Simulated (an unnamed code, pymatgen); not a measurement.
# Which functional gets the lattice constants of LaRh₃B₂ right?

LaRh₃B₂ (space group P6/mmm, No. 191); a = 5.483 Å and c = 3.141 Å, as measured (doi:10.1016/0304-8853(83)90060-4). The cell and the atoms were relaxed at zero pressure with six functionals in the unnamed code.

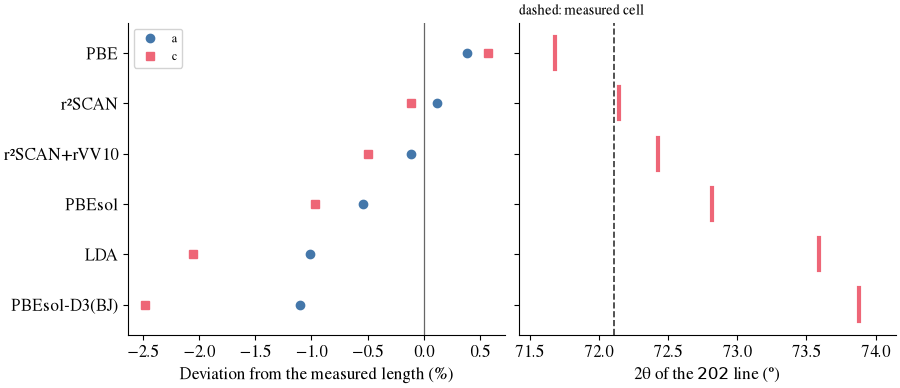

r²SCAN comes closest to the measured volume (+0.1 %); PBEsol-D3(BJ) gives the smallest cell (−4.6 %) and PBE the largest (+1.3 %). LDA, PBEsol and PBE follow in their usual order: LDA binds most strongly, PBE least. The dispersion correction in PBEsol-D3(BJ) makes the cell's volume 2.6 % smaller than with PBEsol alone, most of all along c. In a powder pattern that matters: with Cu Kα radiation (1.5418 Å) the (202) line stands at 72.11° for the measured cell and between 71.68° and 73.88° for the computed ones. The computed cells leave out thermal expansion and zero-point motion, which usually make a real cell slightly larger; the temperature of the measurement isn't recorded.

| functional | a (Å) | c (Å) | volume (%) |
| --- | --- | --- | --- |
| measured | 5.483 | 3.141 |  |
| PBEsol-D3(BJ) | 5.422 | 3.063 | −4.6 |
| LDA | 5.428 | 3.076 | −4.0 |
| PBEsol | 5.453 | 3.111 | −2.0 |
| r²SCAN+rVV10 | 5.477 | 3.125 | −0.7 |
| r²SCAN | 5.489 | 3.137 | +0.1 |
| PBE | 5.504 | 3.159 | +1.3 |

Run times and hardware (LaB2Rh3), all on 4 threads of Arm Neoverse V2, shared host:

| program | run | level | atoms | k-mesh | cutoff | wall time |
| --- | --- | --- | --- | --- | --- | --- |
| pymatgen | X-ray powder pattern | – | – | – | – | 1.6 s |
| unnamed code | cell relaxation | PBEsol | 6 | 7×7×11 | 420 eV | 16 s |
| unnamed code | cell relaxation | PBE | 6 | 7×7×11 | 420 eV | 12 s |
| unnamed code | cell relaxation | LDA | 6 | 7×7×11 | 420 eV | 13 s |
| unnamed code | cell relaxation | r2SCAN | 6 | 7×7×11 | 500 eV | 24 s |
| unnamed code | cell relaxation | r2SCAN+rVV10 | 6 | 7×7×11 | 500 eV | 29 s |
| unnamed code | cell relaxation | PBEsol-D3(BJ) | 6 | 7×7×11 | 420 eV | 14 s |
